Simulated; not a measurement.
# GeH6NOSb: single points with varied inputs, part 2 of 2

Gaussian basis; the settings change from run to run. The steps go on from the part before.

## (9) B2PLYP/def2-TZVP

This run has atoms shaken by 0.15 Å, high accuracy.

File in.yaml:

```yaml
crystal:
  periodic: [false, false, false]
  atoms:
    - {symbol: N, position_ang: [-1.279686, -0.128703, -0.955911]}
    - {symbol: Ge, position_ang: [-0.033310, -0.390024, -0.168495]}
    - {symbol: O, position_ang: [-0.085859, -2.033239, 0.790696]}
    - {symbol: Sb, position_ang: [1.311022, 1.273862, 1.234670]}
    - {symbol: H, position_ang: [-1.981154, 0.389711, -0.446814]}
    - {symbol: H, position_ang: [-1.579884, 0.777647, -1.905185]}
    - {symbol: H, position_ang: [1.028240, -0.741441, -1.859879]}
    - {symbol: H, position_ang: [0.814954, -2.654424, 1.187697]}
    - {symbol: H, position_ang: [-0.193459, 1.489015, 2.163129]}
    - {symbol: H, position_ang: [1.255543, 2.326105, 0.288815]}
basis:
  gaussian: {orbitals: def2-TZVP}
hamiltonian: {xc: {name: B2PLYP}}
accuracy: high
output: {forces: true}
```

Run with:

```bash
> dft run in.yaml --threads 4 --pin off --events-out ev --progress --plain --max-ram 10444MiB
```

The program printed:

```text
Functional definition: B2PLYP
  name "B2PLYP"
  cite "Grimme, J. Chem. Phys. 124, 034108 (2006) doi:10.1063/1.2148954"
  cite "Becke, Phys. Rev. A 38, 3098 (1988) doi:10.1103/PhysRevA.38.3098"
  cite "Lee, Yang & Parr, Phys. Rev. B 37, 785 (1988) doi:10.1103/PhysRevB.37.785"
  parameter a = 0.53
  parameter c = 0.27
  exchange = (1 - a)*b88_x + a*exact_x
  correlation = (1 - c)*lyp_c + c*(mp2_os + mp2_ss)
3693 factors; integrals over basis functions are off by at most 3.2e-8 eV
mean field evaluation 1: about -66649.0061 eV, gradient 7.0e1 eV
mean field evaluation 2: about -66649.0941 eV, gradient 6.9e1 eV
mean field evaluation 4: about -66657.6549 eV, gradient 1.0e1 eV
mean field evaluation 8: about -66657.8775 eV, gradient 8.6e-1 eV
mean field evaluation 16: about -66657.8796 eV, gradient 7.1e-4 eV
mean field -66657.87956194 eV, -2449.6318915678 hartree, gradient 4.2e-8 eV, S^2 0.000000; 0 other end points of the search recorded, 0 dependent functions left out
15 core orbitals not correlated: weight in the atoms' cores, before any rotation towards them, 1.000 or more for the frozen orbitals, at most 0.000 for the correlated occupied ones
reference -66657.87959237 eV, -2449.6318926861 hartree; 23, 23 occupied and 158, 158 virtual orbitals, 3693 factors
second order -35.70045501 eV of doubles, -0.00000000 eV of singles
the calculation of the forces begins
Total energy: -66667.51871522 eV, -2449.9861239173 hartree
Atom 0 at    -1.279686    -0.128703    -0.955911 Å, force   -17.650010     7.785944   -11.783572 eV/Å
Atom 1 at    -0.033310    -0.390024    -0.168495 Å, force    17.937163    -5.896897     5.767023 eV/Å
Atom 2 at    -0.085859    -2.033239     0.790696 Å, force     2.902342    -1.469126     1.061540 eV/Å
Atom 3 at     1.311022     1.273862     1.234670 Å, force     0.153676    -5.922611     6.403240 eV/Å
Atom 4 at    -1.981154     0.389711    -0.446814 Å, force    -0.897829    -0.658889     0.980908 eV/Å
Atom 5 at    -1.579884     0.777647    -1.905185 Å, force     2.309916    -4.111566     3.037806 eV/Å
Atom 6 at     1.028240    -0.741441    -1.859879 Å, force    -0.859409     0.424894     2.429202 eV/Å
Atom 7 at     0.814954    -2.654424     1.187697 Å, force    -3.851622     3.530491    -2.166056 eV/Å
Atom 8 at    -0.193459     1.489015     2.163129 Å, force     0.776874     0.356962    -0.562692 eV/Å
Atom 9 at     1.255543     2.326105     0.288815 Å, force    -0.821100     5.960799    -5.167398 eV/Å
Dipole moment:    -0.239986     0.681646     0.044341 e Å
```

Wall time 28 s (4 threads of Intel Xeon Platinum 8488C, shared host); peak memory 1.4 GiB.

Largest force 22.605 eV/Å, dipole 3.48 D.

## (10) rPW86-PBE/def2-mTZVPP

Set apart from the defaults: multiplicity 3, D4 dispersion, the search for lower states set to full.

File in.yaml:

```yaml
crystal:
  periodic: [false, false, false]
  atoms:
    - {symbol: N, position_ang: [-1.395193, -0.047437, -0.977323]}
    - {symbol: Ge, position_ang: [0.249335, -0.560663, -0.375399]}
    - {symbol: O, position_ang: [-0.117675, -2.055100, 0.527480]}
    - {symbol: Sb, position_ang: [1.528968, 1.050828, 1.288212]}
    - {symbol: H, position_ang: [-2.012036, 0.319877, -0.266262]}
    - {symbol: H, position_ang: [-1.368288, 0.596531, -1.755651]}
    - {symbol: H, position_ang: [1.105865, -0.858705, -1.627787]}
    - {symbol: H, position_ang: [0.603099, -2.326446, 1.099842]}
    - {symbol: H, position_ang: [0.034421, 1.528608, 1.963855]}
    - {symbol: H, position_ang: [1.454504, 2.301209, 0.125933]}
basis:
  gaussian: {orbitals: def2-mTZVPP}
magnetization: {spin_polarized: true, initial_magnetization: 2}
hamiltonian: {xc: {name: rPW86-PBE}, dispersion: d4}
scf: {lower_state_search: full}
```

Launched as before.

The program printed:

```text
Functional definition: rPW86-PBE
  name "rPW86-PBE"
  cite "Murray, Lee & Langreth, J. Chem. Theory Comput. 5, 2754 (2009) doi:10.1021/ct900365q"
  cite "Perdew, Burke & Ernzerhof, Phys. Rev. Lett. 77, 3865 (1996) doi:10.1103/PhysRevLett.77.3865"
  parent pbe
  exchange = rpw86_x
  correlation = pbe_c
1368 factors; their error is unknown
mean field evaluation 1: about -66706.0586 eV, gradient 7.2e1 eV
mean field evaluation 2: about -66461.1981 eV, gradient 1.9e2 eV
mean field evaluation 4: about -66707.8681 eV, gradient 5.2e1 eV
mean field evaluation 8: about -66724.5763 eV, gradient 1.4e0 eV
mean field evaluation 16: about -66724.5648 eV, gradient 3.6e-3 eV
mean field evaluation 32: about -66722.9748 eV, gradient 6.3e0 eV
mean field evaluation 64: about -66724.5255 eV, gradient 1.3e0 eV
mean field evaluation 96: about -66637.7947 eV, gradient 1.4e2 eV
mean field evaluation 128: about -66723.0387 eV, gradient 1.3e1 eV
mean field evaluation 160: about -66724.5633 eV, gradient 1.9e0 eV
mean field evaluation 192: about -66724.5648 eV, gradient 2.3e-2 eV
mean field evaluation 224: about -66724.5648 eV, gradient 5.4e-4 eV
mean field evaluation 256: about -66219.9458 eV, gradient 2.2e2 eV
mean field -66724.56482887 eV, -2452.0825299265 hartree, gradient 1.9e-5 eV, S^2 2.002431; 13 other end points of the search recorded, 0 dependent functions left out
reference -66724.56494536 eV, -2452.0825342074 hartree; 39, 37 occupied and 111, 113 virtual orbitals, 1368 factors
Total energy: -66724.83501818 eV, -2452.0924592005 hartree
```

Wall time 23 s (4 threads of Intel Xeon Platinum 8488C, shared host); peak memory 0.56 GiB.

⟨S²⟩ 2.002.

## (11) The runs in one table

```csv
level,charge,multiplicity,geometry,functions,energy (eV),time
PBE0/def2-TZVP,0,1,shaken,196,-66680.481,1.8 s
B97M-V/ANO-RCC-VTZP,0,1,relaxed,255,-237056.034,11 s
B97/def2-TZVPP,0,1,relaxed,244,-66690.407,4.2 s
SVWN5/def2-TZVPD,0,1,relaxed,241,-66570.579,1.6 s
LC-wPBE/STO-3G,0,1,relaxed,61,-229590.518,0.95 s
B2GP-PLYP/def2-mTZVP,-1,2,relaxed,133,-66663.728,16 s
r2SCAN/def2-TZVPP,1,2,relaxed,244,-66685.704,26 s
B2PLYP/def2-TZVP,0,1,shaken,196,-66667.519,28 s
rPW86-PBE/def2-mTZVPP,0,3,relaxed,150,-66724.835,23 s
```

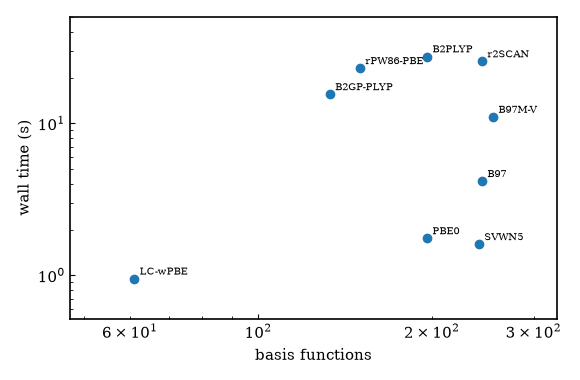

Wall time against the number of basis functions (shared host).

## (12) Results

This closing draws on all 2 parts.

| quantity | value |
| --- | --- |
| runs | 9 |
| quickest | LC-wPBE/STO-3G, 0.95 s |
| slowest | B2PLYP/def2-TZVP, 28 s |
| spread of total energies, same state and geometry | 170485.5 eV |
| dipole, same state and geometry | 1.79 to 1.88 D |

In words: B2PLYP/def2-TZVP took 29 times as long as LC-wPBE/STO-3G. The jobs differ in tasks and options as well as level. Total energies at one charge and spin differ by 170485 eV between levels, so only differences within one level mean anything. Some of these runs are scalar-relativistic and others not, which shifts the totals of all-electron atoms past neon by several eV an atom and more; core potentials, where a basis has them, take the core out of the total altogether. At the PBE0-D4/def2-TZVP geometry and in the same state, the sound runs without point charges leave forces up to 4.27 eV/Å (LC-wPBE/STO-3G), against 22.6 eV/Å where the atoms were moved. At that geometry and state the dipole changes by 5 % between the lowest and highest value.
